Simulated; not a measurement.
# SiH₃ (doublet): SPW92, PBE, r2SCAN, PBE0, B3LYP, BHLYP over vertical spin and charge gaps and displaced geometries, cc-pVDZ

Aim: run SiH₃ (doublet) with these functionals over vertical spin and charge gaps and displaced geometries, and hold them against the top wave-function level at the same points.

Computed with an electronic-structure code, Gaussian basis. Level: cc-pVDZ, all electrons in the functionals.

Plan: SPW92, PBE, r2SCAN, PBE0, B3LYP, BHLYP, at charge 0, doublet; charge 0, quartet; charge 1, singlet; charge 1, triplet; displaced geometry v1; displaced geometry v2 (not every functional at every point).

17 further runs of the same task are left out: 2 for a known fault of the program, 6 that didn't finish, 9 set aside as unsound or not needed.

## 1. The geometry

The geometry is a PBE0/def2-TZVP stationary point (not a proven minimum).

4 atoms, charge 0, spin multiplicity 2.

Atoms are counted from 1 here; the program's logs count them from 0.

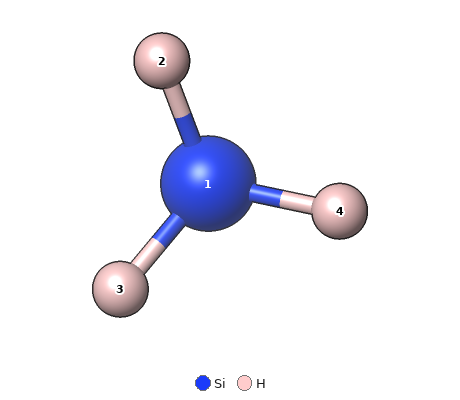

The structure; silicon blue, hydrogen pink; atoms are numbered from 1 in the order of the file.

No dispersion term is added. B3LYP takes the VWN-RPA correlation.

The geometry shown and the zero of energy belong to the point charge 0, doublet. The yardstick, UCCSDT(Q), and other wave-function levels (R restricted, U unrestricted, valence and pair active spaces) come from earlier runs.

## 2. SPW92, charge 0, doublet

in.yaml reads:

```yaml
crystal:
  periodic: [false, false, false]
  atoms:
    - {symbol: Si, position_ang: [0.000090, -0.000062, -0.043737]}
    - {symbol: H, position_ang: [1.415348, 0.014593, 0.409118]}
    - {symbol: H, position_ang: [-0.721058, 1.220018, 0.403029]}
    - {symbol: H, position_ang: [-0.696788, -1.232882, 0.406559]}
basis:
  gaussian: {orbitals: cc-pVDZ}
magnetization: {spin_polarized: true, initial_magnetization: 1}
hamiltonian: {xc: {name: SPW92}}
```

On the command line:

```bash
$ dft run in.yaml --threads 1 --pin off --events-out ev --progress --plain --max-ram 2393MiB
```

The program printed:

```text
Functional definition: SPW92
  name "SPW92"
  cite "Dirac, Proc. Camb. Phil. Soc. 26, 376 (1930) doi:10.1017/S0305004100016108"
  cite "Slater, Phys. Rev. 81, 385 (1951) doi:10.1103/PhysRev.81.385"
  cite "Perdew & Wang, Phys. Rev. B 45, 13244 (1992) doi:10.1103/PhysRevB.45.13244"
  exchange = slater_x
  correlation = pw_c
412 factors; their error is unknown
mean field evaluation 1: about -7891.0656 eV, gradient 8.2e0 eV
mean field evaluation 2: about -7891.5244 eV, gradient 4.3e0 eV
mean field evaluation 4: about -7891.6941 eV, gradient 5.6e-2 eV
mean field evaluation 8: about -7891.6872 eV, gradient 7.6e-4 eV
mean field -7891.68721216 eV, -290.0141558692 hartree, gradient 4.6e-5 eV, S^2 0.751409; 0 other end points of the search recorded, 0 dependent functions left out
reference -7891.68723835 eV, -290.0141568316 hartree; 9, 8 occupied and 24, 25 virtual orbitals, 412 factors
Total energy: -7891.68723835 eV, -290.0141568316 hartree
```

Wall time 0.3 s (1 thread of Arm Neoverse V1, shared host).

From the report: ⟨S²⟩ of the determinant 0.751 (pure doublet: 0.75).

## 3. SPW92, charge 1, triplet

Edit in.yaml of step 2 so:

```diff
@@ -9,3 +9,4 @@
   gaussian: {orbitals: cc-pVDZ}
-magnetization: {spin_polarized: true, initial_magnetization: 1}
+total_charge: 1
+magnetization: {spin_polarized: true, initial_magnetization: 2}
 hamiltonian: {xc: {name: SPW92}}
```

The command is unchanged.

The program printed, shortened:

```text
Functional definition: SPW92
  name "SPW92"
  cite "Dirac, Proc. Camb. Phil. Soc. 26, 376 (1930) doi:10.1017/S0305004100016108"
  cite "Slater, Phys. Rev. 81, 385 (1951) doi:10.1103/PhysRev.81.385"
  cite "Perdew & Wang, Phys. Rev. B 45, 13244 (1992) doi:10.1103/PhysRevB.45.13244"
[...]
412 factors; their error is unknown
[...]
mean field -7879.27947810 eV, -289.5581800528 hartree, gradient 1.7e-5 eV, S^2 2.001676; 7 other end points of the search recorded, 0 dependent functions left out
reference -7879.27950363 eV, -289.5581809908 hartree; 9, 7 occupied and 24, 26 virtual orbitals, 412 factors
Total energy: -7879.27950363 eV, -289.5581809908 hartree
```

Wall time 1 s (1 thread of Arm Neoverse V1, shared host).

From the report: ⟨S²⟩ of the determinant 2.002 (pure triplet: 2.00).

From charge 0, doublet: +1197.2 kJ/mol.

## 4. PBE, charge 0, doublet

Edit in.yaml of step 3 so:

```diff
@@ -9,4 +9,4 @@
   gaussian: {orbitals: cc-pVDZ}
-total_charge: 1
-magnetization: {spin_polarized: true, initial_magnetization: 2}
-hamiltonian: {xc: {name: SPW92}}
+magnetization: {spin_polarized: true, initial_magnetization: 1}
+hamiltonian: {xc: {name: PBE}}
+output: {orbitals: {seedname: orbitals}}
```

Same command.

The program printed, shortened:

```text
Functional definition: PBE
  name "PBE"
  cite "Perdew, Burke & Ernzerhof, Phys. Rev. Lett. 77, 3865 (1996) doi:10.1103/PhysRevLett.77.3865"
  parent pbe
[...]
412 factors; their error is unknown
[...]
mean field -7920.22381482 eV, -291.0628566741 hartree, gradient 1.0e-5 eV, S^2 0.752395; 0 other end points of the search recorded, 0 dependent functions left out
reference -7920.22384399 eV, -291.0628577461 hartree; 9, 8 occupied and 24, 25 virtual orbitals, 412 factors
Total energy: -7920.22384399 eV, -291.0628577461 hartree
```

Run time: 0.54 s. Hardware: 1 thread of Arm Neoverse V1, shared host.

From the report: ⟨S²⟩ of the determinant 0.752 (pure doublet: 0.75).

## 5. PBE, charge 0, quartet

Edit in.yaml of step 4 so:

```diff
@@ -9,3 +9,3 @@
   gaussian: {orbitals: cc-pVDZ}
-magnetization: {spin_polarized: true, initial_magnetization: 1}
+magnetization: {spin_polarized: true, initial_magnetization: 3}
 hamiltonian: {xc: {name: PBE}}
```

Launched as before.

The program printed, shortened:

```text
Functional definition: PBE
  name "PBE"
  cite "Perdew, Burke & Ernzerhof, Phys. Rev. Lett. 77, 3865 (1996) doi:10.1103/PhysRevLett.77.3865"
  parent pbe
[...]
412 factors; their error is unknown
[...]
mean field -7911.94529630 eV, -290.7586267298 hartree, gradient 6.2e-6 eV, S^2 3.752165; 15 other end points of the search recorded, 0 dependent functions left out
reference -7911.94532942 eV, -290.7586279471 hartree; 10, 7 occupied and 23, 26 virtual orbitals, 412 factors
Total energy: -7911.94532942 eV, -290.7586279471 hartree
```

It took 5.5 s on 1 thread of Arm Neoverse V1, shared host.

From the report: ⟨S²⟩ of the determinant 3.752 (pure quartet: 3.75).

From charge 0, doublet: +798.8 kJ/mol.

## 6. PBE, charge 1, singlet

Edit in.yaml of step 5 so:

```diff
@@ -9,3 +9,3 @@
   gaussian: {orbitals: cc-pVDZ}
-magnetization: {spin_polarized: true, initial_magnetization: 3}
+total_charge: 1
 hamiltonian: {xc: {name: PBE}}
```

Launched as before.

The program printed, shortened:

```text
Functional definition: PBE
  name "PBE"
  cite "Perdew, Burke & Ernzerhof, Phys. Rev. Lett. 77, 3865 (1996) doi:10.1103/PhysRevLett.77.3865"
  parent pbe
[...]
412 factors; their error is unknown
[...]
mean field -7911.34567603 eV, -290.7365910915 hartree, gradient 7.6e-6 eV, S^2 0.000000; 0 other end points of the search recorded, 0 dependent functions left out
reference -7911.34570316 eV, -290.7365920885 hartree; 8, 8 occupied and 25, 25 virtual orbitals, 412 factors
Total energy: -7911.34570316 eV, -290.7365920885 hartree
```

Wall time 0.3 s (1 thread of Arm Neoverse V1, shared host).

From charge 0, doublet: +856.6 kJ/mol.

## 7. PBE, charge 1, triplet

Edit in.yaml of step 6 so:

```diff
@@ -10,2 +10,3 @@
 total_charge: 1
+magnetization: {spin_polarized: true, initial_magnetization: 2}
 hamiltonian: {xc: {name: PBE}}
```

Same command.

The program printed, shortened:

```text
Functional definition: PBE
  name "PBE"
  cite "Perdew, Burke & Ernzerhof, Phys. Rev. Lett. 77, 3865 (1996) doi:10.1103/PhysRevLett.77.3865"
  parent pbe
[...]
412 factors; their error is unknown
[...]
mean field -7907.84770888 eV, -290.6080431698 hartree, gradient 7.0e-6 eV, S^2 2.003179; 6 other end points of the search recorded, 0 dependent functions left out
reference -7907.84773899 eV, -290.6080442760 hartree; 9, 7 occupied and 24, 26 virtual orbitals, 412 factors
Total energy: -7907.84773899 eV, -290.6080442760 hartree
```

It took 2.1 s on 1 thread of Arm Neoverse V1, shared host.

From the report: ⟨S²⟩ of the determinant 2.003 (pure triplet: 2.00).

From charge 0, doublet: +1194.1 kJ/mol.

## 8. PBE, displaced geometry v1

in.yaml reads:

```yaml
crystal:
  periodic: [false, false, false]
  atoms:
    - {symbol: Si, position_ang: [0.000393, -0.000301, -0.040857]}
    - {symbol: H, position_ang: [1.414817, -0.001789, 0.400844]}
    - {symbol: H, position_ang: [-0.673625, 1.262946, 0.352142]}
    - {symbol: H, position_ang: [-0.752131, -1.252768, 0.385475]}
basis:
  gaussian: {orbitals: cc-pVDZ}
magnetization: {spin_polarized: true, initial_magnetization: 1}
hamiltonian: {xc: {name: PBE}}
output: {orbitals: {seedname: orbitals}}
```

Same command.

The program printed, shortened:

```text
Functional definition: PBE
  name "PBE"
  cite "Perdew, Burke & Ernzerhof, Phys. Rev. Lett. 77, 3865 (1996) doi:10.1103/PhysRevLett.77.3865"
  parent pbe
[...]
412 factors; their error is unknown
[...]
mean field -7920.22069296 eV, -291.0627419478 hartree, gradient 2.2e-5 eV, S^2 0.752516; 0 other end points of the search recorded, 0 dependent functions left out
reference -7920.22072223 eV, -291.0627430237 hartree; 9, 8 occupied and 24, 25 virtual orbitals, 412 factors
Total energy: -7920.22072223 eV, -291.0627430237 hartree
```

Run time: 0.54 s. Hardware: 1 thread of Arm Neoverse V1, shared host.

From the report: ⟨S²⟩ of the determinant 0.753 (pure doublet: 0.75).

From charge 0, doublet: +0.3 kJ/mol.

## 9. PBE, displaced geometry v2

in.yaml reads:

```yaml
crystal:
  periodic: [false, false, false]
  atoms:
    - {symbol: Si, position_ang: [0.008458, 0.003016, -0.044924]}
    - {symbol: H, position_ang: [1.258842, 0.026045, 0.419525]}
    - {symbol: H, position_ang: [-0.800944, 1.199046, 0.405255]}
    - {symbol: H, position_ang: [-0.693565, -1.309124, 0.426999]}
basis:
  gaussian: {orbitals: cc-pVDZ}
magnetization: {spin_polarized: true, initial_magnetization: 1}
hamiltonian: {xc: {name: PBE}}
output: {orbitals: {seedname: orbitals}}
```

The command is unchanged.

The program printed, shortened:

```text
Functional definition: PBE
  name "PBE"
  cite "Perdew, Burke & Ernzerhof, Phys. Rev. Lett. 77, 3865 (1996) doi:10.1103/PhysRevLett.77.3865"
  parent pbe
[...]
412 factors; their error is unknown
[...]
mean field -7919.88421037 eV, -291.0503764408 hartree, gradient 8.4e-5 eV, S^2 0.752367; 0 other end points of the search recorded, 0 dependent functions left out
reference -7919.88424093 eV, -291.0503775637 hartree; 9, 8 occupied and 24, 25 virtual orbitals, 412 factors
Total energy: -7919.88424093 eV, -291.0503775637 hartree
```

It took 0.54 s on 1 thread of Arm Neoverse V1, shared host.

From the report: ⟨S²⟩ of the determinant 0.752 (pure doublet: 0.75).

From charge 0, doublet: +32.8 kJ/mol.

## 10. r2SCAN, charge 0, doublet

in.yaml reads:

```yaml
crystal:
  periodic: [false, false, false]
  atoms:
    - {symbol: Si, position_ang: [0.000090, -0.000062, -0.043737]}
    - {symbol: H, position_ang: [1.415348, 0.014593, 0.409118]}
    - {symbol: H, position_ang: [-0.721058, 1.220018, 0.403029]}
    - {symbol: H, position_ang: [-0.696788, -1.232882, 0.406559]}
basis:
  gaussian: {orbitals: cc-pVDZ}
magnetization: {spin_polarized: true, initial_magnetization: 1}
hamiltonian: {xc: {name: r2SCAN}}
output: {forces: true}
```

Launched as before.

The program printed:

```text
Functional definition: r2SCAN
  name "r2SCAN"
  cite "Furness, Kaplan, Ning, Perdew & Sun, J. Phys. Chem. Lett. 11, 8208 (2020) doi:10.1021/acs.jpclett.0c02405"
  cite "Furness, Kaplan, Ning, Perdew & Sun, J. Phys. Chem. Lett. 11, 9248 (2020) doi:10.1021/acs.jpclett.0c03077"
  parent r2scan
  parameter k0 = 0.174
  parameter k1 = 0.065
  parameter a1 = 4.9479
  exchange = r2scan_x(k0 = k0, k1 = k1, a1 = a1)
  correlation = r2scan_c
412 factors; their error is unknown
mean field evaluation 1: about -7923.4212 eV, gradient 6.3e0 eV
mean field evaluation 2: about -7923.7519 eV, gradient 2.5e0 eV
mean field evaluation 4: about -7923.8126 eV, gradient 9.5e-2 eV
mean field evaluation 8: about -7923.8052 eV, gradient 1.8e-3 eV
mean field -7923.80519106 eV, -291.1944698233 hartree, gradient 7.1e-5 eV, S^2 0.754616; 0 other end points of the search recorded, 0 dependent functions left out
the calculation of the forces begins
reference -7923.80520045 eV, -291.1944701686 hartree; 9, 8 occupied and 24, 25 virtual orbitals, 412 factors
Total energy: -7923.80520045 eV, -291.1944701686 hartree
Atom 0 at     0.000090    -0.000062    -0.043737 Å, force     0.000220    -0.000156    -0.109897 eV/Å
Atom 1 at     1.415348     0.014593     0.409118 Å, force     0.197012     0.002003     0.037035 eV/Å
Atom 2 at    -0.721058     1.220018     0.403029 Å, force    -0.100305     0.169749     0.036185 eV/Å
Atom 3 at    -0.696788    -1.232882     0.406559 Å, force    -0.096928    -0.171595     0.036677 eV/Å
Dipole moment:     0.000027    -0.000021    -0.014807 e Å
```

Wall time 1.4 s (1 thread of Arm Neoverse V1, shared host).

From the report: ⟨S²⟩ of the determinant 0.755 (pure doublet: 0.75).

## 11. r2SCAN, charge 0, quartet

Edit in.yaml of step 10 so:

```diff
@@ -9,3 +9,3 @@
   gaussian: {orbitals: cc-pVDZ}
-magnetization: {spin_polarized: true, initial_magnetization: 1}
+magnetization: {spin_polarized: true, initial_magnetization: 3}
 hamiltonian: {xc: {name: r2SCAN}}
```

The command is unchanged.

The program printed:

```text
Functional definition: r2SCAN
  name "r2SCAN"
  cite "Furness, Kaplan, Ning, Perdew & Sun, J. Phys. Chem. Lett. 11, 8208 (2020) doi:10.1021/acs.jpclett.0c02405"
  cite "Furness, Kaplan, Ning, Perdew & Sun, J. Phys. Chem. Lett. 11, 9248 (2020) doi:10.1021/acs.jpclett.0c03077"
  parent r2scan
  parameter k0 = 0.174
  parameter k1 = 0.065
  parameter a1 = 4.9479
  exchange = r2scan_x(k0 = k0, k1 = k1, a1 = a1)
  correlation = r2scan_c
412 factors; their error is unknown
mean field evaluation 1: about -7914.1990 eV, gradient 8.2e0 eV
mean field evaluation 2: about -7910.9159 eV, gradient 1.8e1 eV
mean field evaluation 4: about -7915.2088 eV, gradient 1.0e0 eV
mean field evaluation 8: about -7915.2644 eV, gradient 6.3e-1 eV
mean field evaluation 16: about -7915.3988 eV, gradient 3.1e-3 eV
mean field evaluation 32: about -7915.2517 eV, gradient 8.8e-2 eV
mean field evaluation 64: about -7915.1590 eV, gradient 4.0e-6 eV
mean field evaluation 96: about -7914.8816 eV, gradient 1.3e0 eV
mean field evaluation 128: about -7914.0011 eV, gradient 9.5e0 eV
mean field evaluation 160: about -7915.1056 eV, gradient 1.2e0 eV
mean field -7915.39882889 eV, -290.8855417117 hartree, gradient 1.5e-6 eV, S^2 3.754346; 16 other end points of the search recorded, 0 dependent functions left out
the calculation of the forces begins
reference -7915.39883893 eV, -290.8855420806 hartree; 10, 7 occupied and 23, 26 virtual orbitals, 412 factors
WARN: the results are in doubt because the forces break the atoms' symmetry
Total energy: -7915.39883893 eV, -290.8855420806 hartree
Atom 0 at     0.000090    -0.000062    -0.043737 Å, force     3.744156     6.623611    -2.967686 eV/Å
Atom 1 at     1.415348     0.014593     0.409118 Å, force     0.558875    -0.551181     0.184949 eV/Å
Atom 2 at    -0.721058     1.220018     0.403029 Å, force    -0.760771     0.194580     0.180692 eV/Å
Atom 3 at    -0.696788    -1.232882     0.406559 Å, force    -3.542260    -6.267010     2.602045 eV/Å
Dipole moment:    -0.104022    -0.183903     0.128403 e Å
In doubt: the forces break the atoms' symmetry
```

It took 13 s on 1 thread of Arm Neoverse V1, shared host.

From the report: ⟨S²⟩ of the determinant 3.754 (pure quartet: 3.75). The program marks this result as in doubt; its last lines say why.

From charge 0, doublet: +811.1 kJ/mol.

## 12. r2SCAN, charge 1, singlet

Edit in.yaml of step 11 so:

```diff
@@ -9,3 +9,3 @@
   gaussian: {orbitals: cc-pVDZ}
-magnetization: {spin_polarized: true, initial_magnetization: 3}
+total_charge: 1
 hamiltonian: {xc: {name: r2SCAN}}
```

Same command.

The program printed, shortened:

```text
Functional definition: r2SCAN
  name "r2SCAN"
  cite "Furness, Kaplan, Ning, Perdew & Sun, J. Phys. Chem. Lett. 11, 8208 (2020) doi:10.1021/acs.jpclett.0c02405"
  cite "Furness, Kaplan, Ning, Perdew & Sun, J. Phys. Chem. Lett. 11, 9248 (2020) doi:10.1021/acs.jpclett.0c03077"
  parent r2scan
[...]
412 factors; their error is unknown
[...]
Total energy: -7914.75426468 eV, -290.8618544140 hartree
Atom 0 at     0.000090    -0.000062    -0.043737 Å, force    -0.006211     0.004282     3.017934 eV/Å
Atom 1 at     1.415348     0.014593     0.409118 Å, force     0.413055     0.002640    -1.005137 eV/Å
Atom 2 at    -0.721058     1.220018     0.403029 Å, force    -0.206944     0.352412    -1.006911 eV/Å
Atom 3 at    -0.696788    -1.232882     0.406559 Å, force    -0.199901    -0.359334    -1.005887 eV/Å
Dipole moment:     0.000447    -0.000310    -0.218652 e Å
```

Run time: 0.93 s. Hardware: 1 thread of Arm Neoverse V1, shared host.

From charge 0, doublet: +873.3 kJ/mol.

## 13. r2SCAN, charge 1, triplet

Edit in.yaml of step 12 so:

```diff
@@ -10,2 +10,3 @@
 total_charge: 1
+magnetization: {spin_polarized: true, initial_magnetization: 2}
 hamiltonian: {xc: {name: r2SCAN}}
```

Launched as before.

The program printed:

```text
Functional definition: r2SCAN
  name "r2SCAN"
  cite "Furness, Kaplan, Ning, Perdew & Sun, J. Phys. Chem. Lett. 11, 8208 (2020) doi:10.1021/acs.jpclett.0c02405"
  cite "Furness, Kaplan, Ning, Perdew & Sun, J. Phys. Chem. Lett. 11, 9248 (2020) doi:10.1021/acs.jpclett.0c03077"
  parent r2scan
  parameter k0 = 0.174
  parameter k1 = 0.065
  parameter a1 = 4.9479
  exchange = r2scan_x(k0 = k0, k1 = k1, a1 = a1)
  correlation = r2scan_c
412 factors; their error is unknown
mean field evaluation 1: about -7910.6387 eV, gradient 7.8e0 eV
mean field evaluation 2: about -7908.6391 eV, gradient 1.5e1 eV
mean field evaluation 4: about -7910.4242 eV, gradient 9.0e0 eV
mean field evaluation 8: about -7911.0914 eV, gradient 4.4e0 eV
mean field evaluation 16: about -7911.3116 eV, gradient 1.4e-5 eV
mean field evaluation 32: about -7911.2629 eV, gradient 6.6e-5 eV
mean field -7911.31167548 eV, -290.7353415941 hartree, gradient 7.6e-6 eV, S^2 2.007498; 6 other end points of the search recorded, 0 dependent functions left out
the calculation of the forces begins
reference -7911.31168541 eV, -290.7353419592 hartree; 9, 7 occupied and 24, 26 virtual orbitals, 412 factors
WARN: the results are in doubt because the forces break the atoms' symmetry
Total energy: -7911.31168541 eV, -290.7353419592 hartree
Atom 0 at     0.000090    -0.000062    -0.043737 Å, force     1.756759    -2.970491    -2.601986 eV/Å
Atom 1 at     1.415348     0.014593     0.409118 Å, force     0.682911     1.008092     0.505164 eV/Å
Atom 2 at    -0.721058     1.220018     0.403029 Å, force    -1.226655     2.074086     1.594219 eV/Å
Atom 3 at    -0.696788    -1.232882     0.406559 Å, force    -1.213015    -0.111687     0.502603 eV/Å
Dipole moment:    -0.106739     0.180471     0.153230 e Å
In doubt: the forces break the atoms' symmetry
```

Run time: 4.7 s. Hardware: 1 thread of Arm Neoverse V1, shared host.

From the report: ⟨S²⟩ of the determinant 2.007 (pure triplet: 2.00). The program marks this result as in doubt; its last lines say why.

From charge 0, doublet: +1205.4 kJ/mol.

## 14. r2SCAN, displaced geometry v1

in.yaml reads:

```yaml
crystal:
  periodic: [false, false, false]
  atoms:
    - {symbol: Si, position_ang: [0.000393, -0.000301, -0.040857]}
    - {symbol: H, position_ang: [1.414817, -0.001789, 0.400844]}
    - {symbol: H, position_ang: [-0.673625, 1.262946, 0.352142]}
    - {symbol: H, position_ang: [-0.752131, -1.252768, 0.385475]}
basis:
  gaussian: {orbitals: cc-pVDZ}
magnetization: {spin_polarized: true, initial_magnetization: 1}
hamiltonian: {xc: {name: r2SCAN}}
output: {forces: true}
```

Same command.

The program printed:

```text
Functional definition: r2SCAN
  name "r2SCAN"
  cite "Furness, Kaplan, Ning, Perdew & Sun, J. Phys. Chem. Lett. 11, 8208 (2020) doi:10.1021/acs.jpclett.0c02405"
  cite "Furness, Kaplan, Ning, Perdew & Sun, J. Phys. Chem. Lett. 11, 9248 (2020) doi:10.1021/acs.jpclett.0c03077"
  parent r2scan
  parameter k0 = 0.174
  parameter k1 = 0.065
  parameter a1 = 4.9479
  exchange = r2scan_x(k0 = k0, k1 = k1, a1 = a1)
  correlation = r2scan_c
412 factors; their error is unknown
mean field evaluation 1: about -7923.4388 eV, gradient 6.1e0 eV
mean field evaluation 2: about -7923.7543 eV, gradient 2.3e0 eV
mean field evaluation 4: about -7923.8038 eV, gradient 9.4e-2 eV
mean field evaluation 8: about -7923.7966 eV, gradient 2.1e-3 eV
mean field -7923.79657600 eV, -291.1941532259 hartree, gradient 2.9e-5 eV, S^2 0.754919; 0 other end points of the search recorded, 0 dependent functions left out
the calculation of the forces begins
reference -7923.79658540 eV, -291.1941535711 hartree; 9, 8 occupied and 24, 25 virtual orbitals, 412 factors
Total energy: -7923.79658540 eV, -291.1941535711 hartree
Atom 0 at     0.000393    -0.000301    -0.040857 Å, force    -0.287099    -0.454060    -0.116602 eV/Å
Atom 1 at     1.414817    -0.001789     0.400844 Å, force     0.240769    -0.062137     0.098132 eV/Å
Atom 2 at    -0.673625     1.262946     0.352142 Å, force    -0.162326     0.122125     0.084205 eV/Å
Atom 3 at    -0.752131    -1.252768     0.385475 Å, force     0.208657     0.394072    -0.065734 eV/Å
Dipole moment:    -0.000103     0.002820    -0.003998 e Å
```

It took 1.4 s on 1 thread of Arm Neoverse V1, shared host.

From the report: ⟨S²⟩ of the determinant 0.755 (pure doublet: 0.75).

From charge 0, doublet: +0.8 kJ/mol.

## 15. r2SCAN, displaced geometry v2

in.yaml reads:

```yaml
crystal:
  periodic: [false, false, false]
  atoms:
    - {symbol: Si, position_ang: [0.008458, 0.003016, -0.044924]}
    - {symbol: H, position_ang: [1.258842, 0.026045, 0.419525]}
    - {symbol: H, position_ang: [-0.800944, 1.199046, 0.405255]}
    - {symbol: H, position_ang: [-0.693565, -1.309124, 0.426999]}
basis:
  gaussian: {orbitals: cc-pVDZ}
magnetization: {spin_polarized: true, initial_magnetization: 1}
hamiltonian: {xc: {name: r2SCAN}}
```

Same command.

The program printed, shortened:

```text
Functional definition: r2SCAN
  name "r2SCAN"
  cite "Furness, Kaplan, Ning, Perdew & Sun, J. Phys. Chem. Lett. 11, 8208 (2020) doi:10.1021/acs.jpclett.0c02405"
  cite "Furness, Kaplan, Ning, Perdew & Sun, J. Phys. Chem. Lett. 11, 9248 (2020) doi:10.1021/acs.jpclett.0c03077"
  parent r2scan
[...]
412 factors; their error is unknown
[...]
mean field -7923.47425496 eV, -291.1823081462 hartree, gradient 3.2e-5 eV, S^2 0.754496; 0 other end points of the search recorded, 0 dependent functions left out
reference -7923.47426448 eV, -291.1823084959 hartree; 9, 8 occupied and 24, 25 virtual orbitals, 412 factors
Total energy: -7923.47426448 eV, -291.1823084959 hartree
```

Wall time 1.4 s (1 thread of Arm Neoverse V1, shared host).

From the report: ⟨S²⟩ of the determinant 0.754 (pure doublet: 0.75).

From charge 0, doublet: +31.9 kJ/mol.

[end of part 1 of 3]
